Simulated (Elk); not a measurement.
# How KF absorbs light

Carobbiite (KF), cubic, space group Fm3̄m (No. 225), a = 5.344 Å. Elk computed the response with PBEsol, for independent particles, on a mesh of 15 × 15 × 15 k-points, with Lorentzian lines of 0.20 eV full width, widened afterwards by a Gaussian of 0.41 eV to dampen the ripples of the k-mesh. The curve follows from the dielectric function.

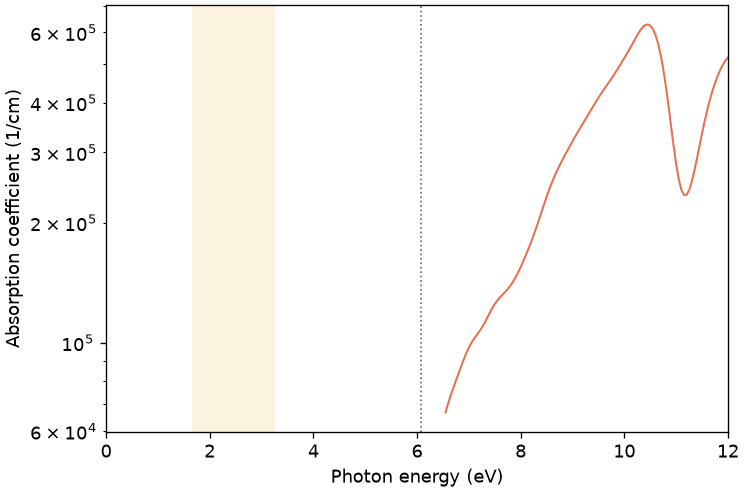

The dotted line marks the smallest vertical gap on the mesh, 6.08 eV. The absorption curve is drawn from 6.5 eV on, since nearer the gap the width of the lines shapes it. At 7.5 eV the coefficient is 120000 per cm, so the intensity falls to 1/e within 80.0 nm. Visible light is shaded. All of it lies below the calculated gap, so a perfect crystal would be colourless at this level.

Small bumps, above all near the onset, can be left over from the k-mesh. The attraction between electron and hole is left out; with a gap this wide it binds excitons that shape the first part of a measured spectrum. Local fields are left out too. The gap of PBEsol is as a rule too small: direct transitions that show just above it here may need more energy in the real crystal.

Wall times in the study that this comes from, which may hold more runs than are used here (Elk, PBEsol, LAPW, KF, 2 atoms, k-mesh 15×15×15), all on 4 threads of Arm Neoverse N1, shared host:

| run | wall time |
| --- | --- |
| SCF | 13 s |
| independent-particle spectrum | 9 s |

Each time is that of one step. Some steps read the files of earlier runs, which need not all be listed here.
